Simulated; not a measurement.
# Vibrational spectrum of crystalline CdF₂

CdF₂ in the cubic space group Fm3̄m, with a = 5.298 Å. Frequencies computed with LDA from displaced atoms in supercells that cover a 6 × 6 × 6 mesh of wavevectors, at the computed lattice constants. The density of states beside it is slightly smoothed.

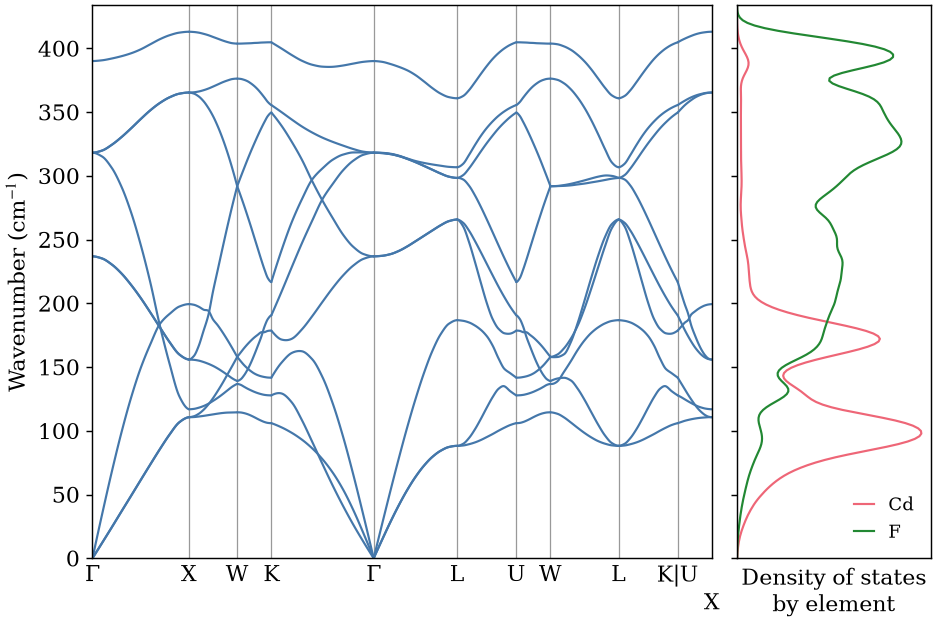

The highest frequency on these lines is 413 cm⁻¹, at X. In the lowest 30 % of the frequency range Cd has 84 % of the density of states, in the highest quarter F has 96 %. Half of the modes lie below 222 cm⁻¹. Along Γ–X, for example, the two lowest branches coincide: they are the transverse acoustic pair, which reaches 111 cm⁻¹ at X. At 300 K the thermal energy kT corresponds to 209 cm⁻¹; the harmonic heat capacity then reaches 89 % of the classical 3R per mole of atoms. Close to Γ the long-range electric field of the longitudinal optical vibrations matters: towards X the highest mode starts at 390 cm⁻¹, while without that field no zone-centre mode would lie above 318 cm⁻¹.

Cost of the run (finite-displacement phonons and thermal conductivity, LDA, CdF2, 3 atoms in the unit cell, k-mesh 6×6×6, cutoff 420 eV, q-mesh 6×6×6, third-order supercell 3×3×3, dense mesh 21×21×21): 80 s of wall time on 1 × NVIDIA GB200 with 18 threads of Arm Neoverse V2, shared host.
